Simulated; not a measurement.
# Bands by layer and vacuum level of monolayer CuTe, part 3 of 3

How far below the vacuum do the levels of monolayer CuTe lie, and where along the normal do they sit?

DFT, PBEsol, plane-wave PAW, default files, scalar-relativistic (the session's first sound run).

So far, work function, upper face (eV): step 2 (relaxation) 4.35; step 3 (layer-resolved bands, DOS and potential) 4.11.

## 4. With spin–orbit coupling

This step: DFT, PBEsol, plane-wave PAW, default files, with spin-orbit coupling.

Spin–orbit coupling splits and shifts levels of heavy atoms, so the bands are solved again with spinors.

Contents of input.yaml:

```yaml
crystal:
  lattice:
    - [3.0882538983, 0.0, 0.0]
    - [0.0, 3.8831530192, 0.0]
    - [0.0, 0.0, 18.8772744]
  atoms:
    - { symbol: Te, position: [0.5, 0.5, 0.6036831333] }
    - { symbol: Cu, position: [0.5, 0.0, 0.5150602453] }
    - { symbol: Cu, position: [0.0, 0.5, 0.4849397547] }
    - { symbol: Te, position: [0.0, 0.0, 0.3963168667] }
kpoints:
  mp_grid: { grid: [8, 8, 1] }
  band_path:
    path:
      - [0.5, 0.0, 0.0]
      - [0.0, 0.0, 0.0]
      - [0.0, 0.5, 0.0]
      - [0.5, 0.5, 0.0]
      - [0.5, 0.0, 0.0]
    npoints: 15
scf:
  occupations: { method: fermi_dirac, width: 0.02 }
  n_extra_bands: 16
hamiltonian:
  xc: pbesol
  pseudopotentials: { kind: paw_fr }
output:
  forces: true
  write_potential: true
  volumetric_format: []
  fatbands: true
magnetization:
  noncollinear: true
  spin_orbit: true
```

Launch:

```bash
> dft run input.yaml --threads 4 --pin off --max-ram 12288MiB --backend cpu --events-out ev --progress --plain --runs-dir out
```

Numbers of over 12 decimals in the logs are rounded to 6 here.

Log:

```text
[...]
non-collinear run that drives no moment, with spin-orbit: no starting moment large enough to seed its density (crystal.atoms[].spin), no starting occupations that ask for one, no magnetisation constraint and no magnetic field, so the semilocal B_xc is pinned to zero
Crystal: 4 atoms, lattice volume = 226.379 Å³
Basis set: ecut = 420 eV, 4441 PW (Γ), exchange–correlation on 48×54×256 points (8 copies of the dense FFT grid, shifted against one another)
Bands: 86, of which v1, the nominal top of the filled ones, is band 70 counted from 1 (69 counted from 0)
Symmetry: 8 space group operations + 8 with time reversal
[...]
k-points: 25 of 64
Projection manifold: j_resolved (fully-relativistic pseudo-atomic orbitals)
[...]
SCF iter   1: F=—  HF=-26988.705973 eV  |F-HF|=—  |Δ(HF+E_count)|=         —  Δρ=9.47e-2  dr2=1.40e1  dr2_m=0.00e0 (ungated)  ethr=3.10e-3  |M|=0.00e0 ∫|m|=0.00e0 μB  |m|>n=0.0e0 m-floor=0.0e0 τ_xc=0.0e0  β_m=1.00  ⟨swp⟩=11.4  Hψ=6477  notcnv=0  defer=76
[...]
spin=Noncollinear: LDOS preconditioning applied to the charge; magnetization (m_x, m_y, m_z) channels mix plain (no charge-response kernel on spin).
SCF iter   2: F=—  HF=-26993.320945 eV  |F-HF|=—  |Δ(HF+E_count)|=    4.61e0  Δρ=1.11e-1  dr2=1.97e1  dr2_m=0.00e0 (ungated)  ethr=3.10e-3  |M|=0.00e0 ∫|m|=0.00e0 μB  |m|>n=0.0e0 m-floor=0.0e0 τ_xc=0.0e0  β_m=0.25  ⟨swp⟩=3.9  Hψ=2718  notcnv=0  defer=230
[...]
spin=Noncollinear: Resta preconditioning applied to the charge; magnetization (m_x, m_y, m_z) channels mix plain (no charge-response kernel on spin).
SCF iter   3: F=—  HF=-26987.734218 eV  |F-HF|=—  |Δ(HF+E_count)|=    5.59e0  Δρ=4.56e-2  dr2=2.85e0  dr2_m=0.00e0 (ungated)  ethr=3.10e-3  |M|=0.00e0 ∫|m|=0.00e0 μB  |m|>n=0.0e0 m-floor=0.0e0 τ_xc=0.0e0  β_m=0.35  ⟨swp⟩=3.0  Hψ=2277  notcnv=0  defer=236
[...]
SCF iter  10: F=-26986.731164 eV  HF=-26986.731164 eV  |F-HF|=8.47e-8  |Δ(HF+E_count)|=   2.86e-6  Δρ=3.61e-6  dr2=7.84e-8  dr2_m=0.00e0 (ungated)  ethr=1.43e-10  |M|=0.00e0 ∫|m|=0.00e0 μB  |m|>n=0.0e0 m-floor=0.0e0 τ_xc=0.0e0  ⟨swp⟩=19.7  Hψ=9766  notcnv=0
SCF 1 converged in 10 iterations: F = -26986.731164 eV  dr2 = 7.84e-8
[...]
WARN: The input density's exchange-correlation potential varies sharply where the density is thin. Do not read a vacuum level from v_tot or v_xc, or from such a field of the output density. On a cell that repeats whose density bears no net charge and no dipole along the vacuum's axis use v_es (v_loc + v_h of the components); under efield.dipole_correction with no amplitude use v_es + v_field, which holds any external [...]
SCF converged after 10 iterations
Magnetization: |M| = 0.0000 μB,  M = (+0.0000, +0.0000, +0.0000) μB
Absolute magnetization: 0.0000 μB (∫|m|)
  site 0: m = (+0.0000, +0.0000, +0.0000) μB, |m| = 0.0000 μB  (R = 1.06 Å)
  site 1: m = (+0.0000, +0.0000, +0.0000) μB, |m| = 0.0000 μB  (R = 1.05 Å)
  site 2: m = (+0.0000, +0.0000, +0.0000) μB, |m| = 0.0000 μB  (R = 1.05 Å)
  site 3: m = (+0.0000, +0.0000, +0.0000) μB, |m| = 0.0000 μB  (R = 1.06 Å)
Free energy (F): -26986.731164 eV
[...]
Internal energy: -26986.729228 eV  (E = F + TS)
E sigma→0 (E₀):  -26986.730196 eV
Entropy (-TS):   -0.001936 eV (-0.484 meV/atom)
Fermi energy:    1.963497 eV
[...]
--- Forces (eV/Å), atoms counted from 1 ---
  atom   1  Te     0.00000000     0.00000000     0.17325283
  atom   2  Cu     0.00000000     0.00000000    -0.04001935
  atom   3  Cu     0.00000000     0.00000000     0.04001935
  atom   4  Te     0.00000000     0.00000000    -0.17325283
  max |Σ_I F_I| component: 0.00e0 eV/Å
--- Band table (eV; the first three rows and the last of 25) ---
  k-point 0: bands = [... 66 lower, 1.8412, 1.8412, 3.6369, 3.6369, 4.0077, 4.0077, 4.7275, 4.7275, ... 12 higher]
  k-point 1: bands = [... 66 lower, 1.1049, 1.1049, 3.9201, 3.9201, 4.2557, 4.2557, 5.0739, 5.0739, ... 12 higher]
  k-point 2: bands = [... 66 lower, 0.2554, 0.2554, 3.9921, 3.9921, 4.3712, 4.3712, 4.6709, 4.6709, ... 12 higher]
  k-point 24: bands = [... 66 lower, -0.1386, -0.1386, 0.1895, 0.1895, 0.1895, 0.1895, 4.5690, 4.5690, ... 12 higher]
```

It took 61 s on 4 threads of Intel Xeon Gold 6455B (Sapphire Rapids), shared host; peak memory 2 GiB; 4 min of CPU time.

This step gave:

```
free energy               : -26986.7312 eV
energy at zero smearing   : -26986.7302 eV
smearing term TS          : 0.001936 eV
Fermi energy              : 1.963 eV
work function, upper face : 4.125 eV
work function, lower face : 4.125 eV
```

Electronic bands along the path, in eV, zero at the Fermi level; # counts the bands kept:

```
point    #19    #20    #21    #22    #23    #24    #25    #26
    X  -1.38  -1.38  -1.38  -1.38   0.67   0.67   0.67   0.67
    Γ  -2.01  -2.01  -0.12  -0.12   1.67   1.67   2.04   2.04
    Y  -2.29  -2.29  -2.29  -2.29   2.01   2.01   2.01   2.01
    S  -2.10  -2.10  -2.10  -2.10  -1.77  -1.77  -1.77  -1.77
    X  -1.38  -1.38  -1.38  -1.38   0.67   0.67   0.67   0.67
```

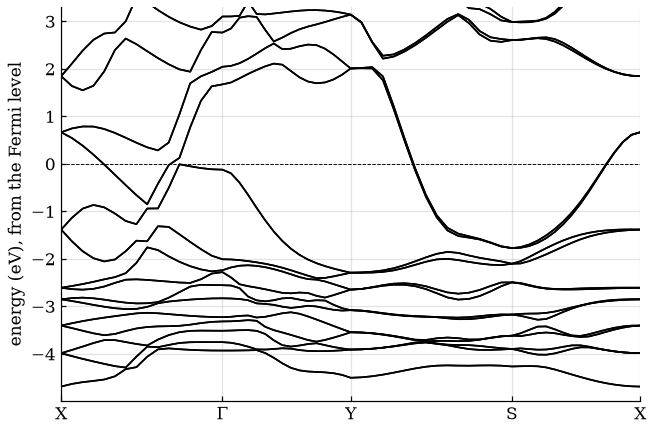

Electronic bands along the path.

The two runs compared:

```
                      quantity  this run  base run  difference
work function, upper face (eV)    4.1252    4.1147      0.0105
work function, lower face (eV)    4.1252    4.1147      0.0105
```

Of the bands kept, 4 cross the Fermi level on this path (spinor bands, one electron each).

## 5. A slab without images along the normal

This step: DFT, PBEsol, plane-wave PAW, default files, scalar-relativistic.

Cutting the Coulomb interaction along the normal removes the images by another route.

Contents of input.yaml:

```yaml
crystal:
  lattice:
    - [3.0882538983, 0.0, 0.0]
    - [0.0, 3.8831530192, 0.0]
    - [0.0, 0.0, 18.8772744]
  atoms:
    - { symbol: Te, position: [0.5, 0.5, 0.6036831333] }
    - { symbol: Cu, position: [0.5, 0.0, 0.5150602453] }
    - { symbol: Cu, position: [0.0, 0.5, 0.4849397547] }
    - { symbol: Te, position: [0.0, 0.0, 0.3963168667] }
  periodic: [true, true, false]
kpoints:
  mp_grid: { grid: [8, 8, 1] }
scf:
  occupations: { method: fermi_dirac, width: 0.02 }
  n_extra_bands: 8
hamiltonian:
  xc: pbesol
  pseudopotentials: { kind: paw }
output:
  forces: true
  write_potential: true
  volumetric_format: []
  dos:
    projected: true
    de: 0.05
    e_range: [-30, 12]
    method: { smearing: { sigma: 0.12, scheme: gaussian } }
```

Log:

```text
Warning: crystal.periodic: the lattice vector that does not repeat stood 0.000° off the slab's normal, 18.877 Å along it as the deck builds it. The run solves the slab on a vector along the normal, 31.629 Å long, with every atom where it was (on the deck's vector they left 14.96 Å outside them, and the widest stretch free of ions among them is 1.67 Å). A fractional position that the run reports is one of the run's ce [...]
crystal.periodic: the lattice vector that does not repeat stood 0.000° off the slab's normal, 18.877 Å along it as the deck builds it. The run solves the slab on a vector along the normal, 31.629 Å long, with every atom where it was (on the deck's vector they left 14.96 Å outside them, and the widest stretch free of ions among them is 1.67 Å). A fractional position that the run reports is one of the run's cell, which [...]
[...]
Crystal: 4 atoms, lattice volume = 379.300 Å³
Basis set: ecut = 420 eV, 7435 PW (Γ), exchange–correlation on 48×54×432 points (8 copies of the dense FFT grid, shifted against one another)
Bands: 43, of which v1, the nominal top of the filled ones, is band 35 counted from 1 (34 counted from 0)
Symmetry: 8 space group operations
[...]
k-points: 25 of 64
[...]
SCF iter   1: F=—  HF=-26980.736754 eV  |F-HF|=—  |Δ(HF+E_count)|=         —  Δρ=5.26e-3  dr2=1.01e-1  ethr=1.77e-3  ⟨swp⟩=16.1  Hψ=7332  notcnv=0  defer=3
[...]
SCF iter   8: F=-26980.718130 eV  HF=-26980.718130 eV  |F-HF|=1.47e-7  |Δ(HF+E_count)|=   8.97e-7  Δρ=4.89e-6  dr2=6.27e-8  ethr=1.43e-10  ⟨swp⟩=26.3  Hψ=12729  notcnv=0
SCF 1 converged in 8 iterations: F = -26980.718130 eV  dr2 = 6.27e-8
[...]
SCF converged after 8 iterations
Free energy (F): -26980.718130 eV
[...]
Internal energy: -26980.715311 eV  (E = F + TS)
E sigma→0 (E₀):  -26980.716721 eV
Entropy (-TS):   -0.002819 eV (-0.705 meV/atom)
Fermi energy:    -4.114811 eV
[...]
--- Forces (eV/Å), atoms counted from 1 ---
  atom   1  Te     0.00000000     0.00000000     0.14747858
  atom   2  Cu     0.00000000    -0.00000000    -0.03424512
  atom   3  Cu     0.00000000     0.00000000     0.03424512
  atom   4  Te     0.00000000    -0.00000000    -0.14747858
  max |Σ_I F_I| component: 0.00e0 eV/Å
--- Band table (eV; the first three rows and the last of 25) ---
  k-point 0: bands = [... 31 lower, -6.3592, -6.1462, -4.2383, -2.3799, -2.1437, -1.3723, -1.0447, -0.3579, ... 4 higher]
  k-point 1: bands = [... 31 lower, -6.2524, -6.2175, -4.9904, -2.0075, -1.9437, -1.0125, -0.9658, -0.4194, ... 4 higher]
  k-point 2: bands = [... 31 lower, -6.3883, -6.3848, -5.8496, -2.0204, -1.6688, -1.5143, -0.9407, 0.3144, ... 4 higher]
  k-point 24: bands = [... 31 lower, -6.6196, -6.2372, -6.2372, -5.9382, -5.9382, -1.5185, -1.5185, -1.1631, ... 4 higher]
  the weakly bound empty levels are not read free of the cell's end (no_gap_told)
```

Wall time 5.7 s (4 threads); peak memory 0.98 GiB.

Numbers from this step:

```yaml
free_energy: -26980.7181 eV
energy_at_zero_smearing: -26980.7167 eV
smearing_term_ts: 0.002819 eV
fermi_energy: -4.115 eV
work_function_upper_face: 4.115 eV
work_function_lower_face: 4.115 eV
```

The DOS has structure finer than the step of the table below, so its rows give means over 1 eV, whole bins alone (the curve runs from -15.3 to 4.47 eV). Peaks (eV: height): total -3.8: 10.8, -3.2: 11.2, -2.6: 11.1, -1.6: 5.09; Cu 3d -3.8: 9.05, -3.2: 9.14, -2.6: 9.95; Te 5p -5.6: 1.90, -4.3: 2.32, -1.6: 2.43, -0.9: 2.46; Te 5s -12.6: 2.40, -11.8: 1.47, -11.0: 1.86; Cu 4s 2.0: 0.805, 2.4: 0.850, 2.8: 1.26, 3.4: 0.868.

* holds the states left over by the projection beside any projected weight of its own. Table of DOS by E, zero at the Fermi level; means over each step; values in states/eV/cell:

```
E (eV)   total    Cu 3d    Te 5p   Te 5s    Cu 4s   Cu 4p*
   -14  0.0561   2.4e-4   8.1e-4  0.0348   0.0202   7.2e-6
   -13    1.36   0.0235   0.0542    1.06    0.225   1.0e-3
   -12    1.32   0.0404    0.107    1.06    0.110  0.00241
   -11    1.19   0.0559   0.0624    1.01   0.0615  0.00530
   -10  0.0655  0.00368  0.00117  0.0595   6.1e-4   5.2e-4
    -9       0        0        0       0        0        0
    -8       0        0        0       0        0        0
    -7   0.302   0.0359    0.138  0.0465   0.0767  0.00451
    -6    2.41    0.427     1.28   0.147    0.520   0.0327
    -5    3.11     1.50     1.28  0.0940    0.193   0.0442
    -4    7.72     5.84     1.55   0.126    0.116   0.0908
    -3    9.34     8.09     1.02  0.0610   0.0595    0.102
    -2    4.38     2.63     1.51  0.0302    0.103    0.112
    -1    2.48    0.868     1.43  0.0531   0.0512   0.0774
     0   0.792    0.148    0.594  0.0122  0.00688   0.0309
     1   0.918   0.0709    0.761  0.0391  0.00862   0.0385
     2    1.76   0.0552    0.594  0.0554    0.535    0.518
     3    3.10    0.106     1.06  0.0608    0.887    0.983
```

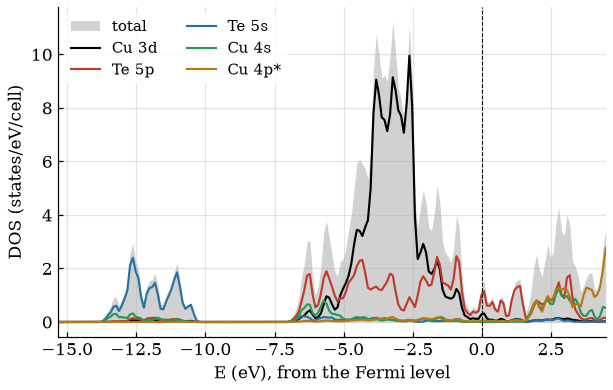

DOS, plotted against E.

This run's widths, added to any smearing of the DOS itself: Gaussian 0.3 eV, Lorentzian 0.1 eV plus 0.08 an eV of depth. Intensity against binding energy, zero at the Fermi level; values in % of the maximum within 13 eV:

```
binding energy (eV)  21.2 eV  100 eV  400 eV  1486.7 eV  5950 eV
                  0     11.4    3.15    3.49       6.69     18.0
                  2     63.3    39.0    40.0       49.6     81.3
                  4     84.7    72.8    73.4       79.2     97.2
                  6     30.4    7.78    8.95       20.4     65.7
                  8     2.29    1.05    1.16       2.33     8.02
                 10     1.04   0.826    1.12       4.39     23.8
                 12        -    1.74    2.85       15.4     90.4
                 14        -   0.475   0.742       3.77     21.7
```

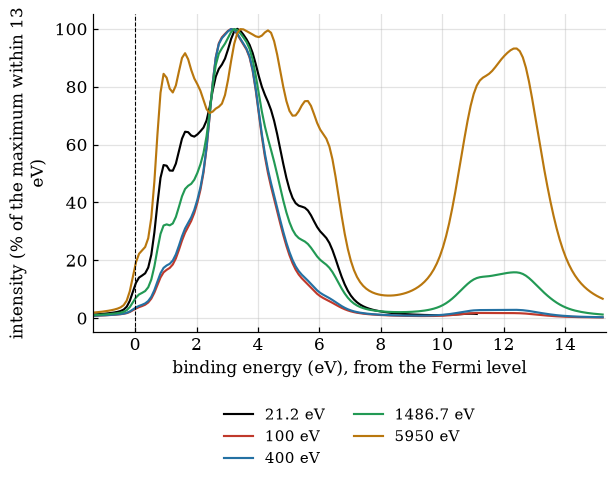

Intensity, plotted against binding energy.

Maxima picked by a test of local sharpness, so broad peaks and shoulders can be missing; peaks within 0.45 eV of a curve's cut are left out. Valence peaks, by row:

```
photon energy (eV)  binding energy (eV)  height (% of the maximum within 13 eV)  main shell  its share (%)
              21.2                  3.3                                     100       Cu 3d          66.45
              21.2                 1.65                                   64.67       Te 5p          68.88
              21.2                 0.95                                   53.32       Te 5p           80.1
               100                 3.15                                     100       Cu 3d          99.47
               400                 3.15                                     100       Cu 3d          98.19
              1487                12.35                                   15.83       Te 5s          87.56
              1487                 3.25                                     100       Cu 3d          84.69
              1487                    1                                   32.49       Te 5p          53.88
              5950                 12.4                                   93.28       Te 5s          93.17
              5950                  5.6                                   75.24       Te 5p          66.51
              5950                 4.35                                   99.49       Te 5p             70
              5950                 3.45                                     100       Te 5p          57.76
              5950                  1.6                                   91.67       Te 5p          82.47
              5950                 0.95                                   84.91       Te 5p          84.82
```

From the Fermi level. The planar mean, electrostatic potential by z:

```
z (Å)  planar mean, electrostatic potential (eV)
  0.0                                       4.11
  2.5                                       4.11
  5.0                                       4.06
  7.5                                      0.107
 10.0                                      -8.30
 12.5                                       1.43
 15.0                                       4.11
 17.5                                       4.11
 20.0                                       4.11
 22.5                                       4.11
 25.0                                       4.11
 27.5                                       4.11
 30.0                                       4.11
```

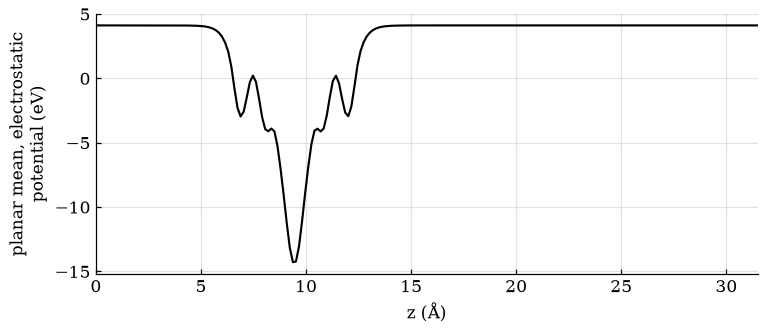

Planar mean, electrostatic potential against z.

Spectra as before, but with a recipe of its own (widths, and in some runs the light), which changes peak heights and what is resolved: Gaussian 0.3 eV, Lorentzian 0.1 eV plus 0.08 times the binding energy, unpolarised light, analyser at 90°, emission 30° from the normal, Fermi edge at 300 K; some photon energies differ too.

The two runs compared:

```
                      quantity  this run  base run  difference
work function, upper face (eV)    4.1148    4.1147      1.0e-4
work function, lower face (eV)    4.1148    4.1147      1.0e-4
```

The work function move by 0.00 eV at most against the base run, so this change doesn't matter for them.

## 6. Maps in the surface zone

Analysers record intensity over the zone at fixed energy, so the same weights are taken on a square grid of wave vectors.

input.yaml, as its differences from that of step 5:

```diff
@@ -10,3 +10,2 @@
     - { symbol: Te, position: [0.0, 0.0, 0.3963168667] }
-  periodic: [true, true, false]
 kpoints:
@@ -23,6 +22,18 @@
   volumetric_format: []
-  dos:
-    projected: true
-    de: 0.05
-    e_range: [-30, 12]
-    method: { smearing: { sigma: 0.12, scheme: gaussian } }
+  eigenstates:
+    kpoints:
+      - [0.3929841, 0.2367416, 0.0]
+      - [0.4688611, 0.2367416, 0.0]
+      - [-0.4552619, 0.2367416, 0.0]
+      - [-0.379385, 0.2367416, 0.0]
+      - [-0.303508, 0.2367416, 0.0]
+      - [-0.227631, 0.2367416, 0.0]
+      # [... 73 more points ...]
+      - [-0.075877, 0.0, 0.0]
+      - [0.0, 0.0, 0.0]
+    e_range: [-3.0, 1.5]
+    unfold:
+      supercell_matrix: [[1, 0, 0], [0, 1, 0], [0, 0, 1]]
+      layers:
+        axis: 3
+        edges: [0.184422, 0.418473, 0.468216, 0.531784, 0.581527, 0.815578]
```

Log:

```text
[...]
Crystal: 4 atoms, lattice volume = 226.379 Å³
Basis set: ecut = 420 eV, 4441 PW (Γ), exchange–correlation on 48×54×256 points (8 copies of the dense FFT grid, shifted against one another)
Bands: 43, of which v1, the nominal top of the filled ones, is band 35 counted from 1 (34 counted from 0)
Symmetry: 8 space group operations
[...]
k-points: 25 of 64
[...]
SCF iter   1: F=—  HF=-26980.733749 eV  |F-HF|=—  |Δ(HF+E_count)|=         —  Δρ=6.36e-3  dr2=1.09e-1  ethr=1.77e-3  ⟨swp⟩=9.9  Hψ=5238  notcnv=0  defer=2
[...]
SCF iter   9: F=-26980.718153 eV  HF=-26980.718153 eV  |F-HF|=6.14e-9  |Δ(HF+E_count)|=   5.43e-8  Δρ=9.26e-7  dr2=1.83e-9  ethr=1.43e-10  ⟨swp⟩=19.1  Hψ=8510  notcnv=0
SCF 1 converged in 9 iterations: F = -26980.718153 eV  dr2 = 1.83e-9
[...]
SCF converged after 9 iterations
Free energy (F): -26980.718153 eV
[...]
Internal energy: -26980.715334 eV  (E = F + TS)
E sigma→0 (E₀):  -26980.716743 eV
Entropy (-TS):   -0.002819 eV (-0.705 meV/atom)
Fermi energy:    1.978514 eV
[...]
--- Forces (eV/Å), atoms counted from 1 ---
  atom   1  Te     0.00000000     0.00000000     0.14750080
  atom   2  Cu     0.00000000     0.00000000    -0.03422253
  atom   3  Cu     0.00000000     0.00000000     0.03422253
  atom   4  Te     0.00000000     0.00000000    -0.14750080
  max |Σ_I F_I| component: 1.26e-29 eV/Å
--- Band table (eV; the first three rows and the last of 25) ---
  k-point 0: bands = [... 31 lower, -0.2659, -0.0530, 1.8550, 3.7129, 3.9497, 4.7217, 5.0486, 5.6961, ... 4 higher]
  k-point 1: bands = [... 31 lower, -0.1591, -0.1242, 1.1030, 4.0858, 4.1487, 5.0809, 5.1312, 5.6895, ... 4 higher]
  k-point 2: bands = [... 31 lower, -0.2950, -0.2916, 0.2437, 4.0730, 4.4246, 4.5783, 5.1526, 6.3466, ... 4 higher]
  k-point 24: bands = [... 31 lower, -0.5263, -0.1438, -0.1438, 0.1551, 0.1551, 4.5748, 4.5748, 4.9302, ... 4 higher]
```

The job ended after 7.7 s (4 threads; peak memory 0.82 GiB; 29 s of CPU time).

This step gave:

| Property | Result |
| --- | --- |
| free energy | -26980.7182 eV |
| Fermi energy | 1.979 eV |

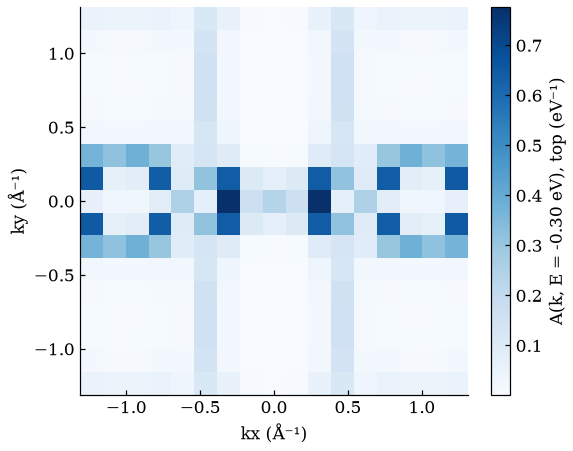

A(k, E = -0.30 eV), top over kx and ky. Zero: Fermi level; centre [0, 0, 0]; axes [1, 0, 0], [0, 1, 0].

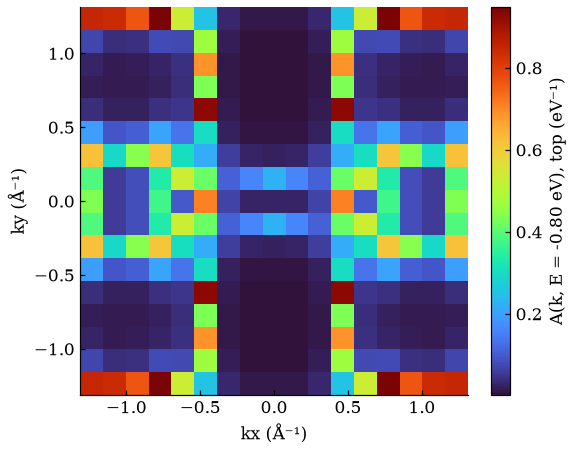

A(k, E = -0.80 eV), top over kx and ky. Zero: Fermi level; centre [0, 0, 0]; axes [1, 0, 0], [0, 1, 0].

Levels are drawn here with a half width of 0.1 eV, so heights of A(k,E) don't compare between steps with other widths.

In the map at -0.30 eV the intensity peaks 0.31 Å⁻¹ from the map's centre (the map runs past the first zone), and 12 % of the points pass 30 % of that peak; the grid step of 0.15 Å⁻¹ is coarse against sharp contours.

## 7. Summary of results

```yaml
work_function: 4.11 eV
cu_3d_centre_of_the_filled_part_above_minus_10_ev_from_the_plotted_curve_layer_3: -3.26 eV
```

In words: The Fermi level of monolayer CuTe lies 4.11 eV below the vacuum. At 21.2 eV the valence spectrum has its highest listed peak within 10.8 eV at 3.4 eV (Cu 3d). At 1486.7 eV the valence spectrum has its highest listed peak within 13 eV at 3.2 eV (Cu 3d). The shell named is the one with most of the intensity, cross sections included, not always the one with most states there. In the main run, from 1486.7 eV towards hard X-rays the Te 5s share grows by 24 points, as its cross section falls more slowly with photon energy than those of the shells it gains on. With spin-orbit coupling on, the work function stays within 0.02 eV. With Coulomb interaction cut along the normal, the work function stays within 0.02 eV. Small or evenly spaced maxima in the DOS and spectra can be ripples of the k-mesh.

[Logs are printed without paths, hosts, clocks, repeated set-up lines and the standing remarks that a program may print on its own settings, such as how far it seeks lower states.]

[Hosts, paths, dates, database ids (printed as entryN), source tags and the programs' standing remarks are cut or masked in the printed files.]

[Maps of the electrostatic potential energy from the program leave out the sawtooth potential of an applied field or a dipole correction, so their vacuum need not be flat; work functions include it.]
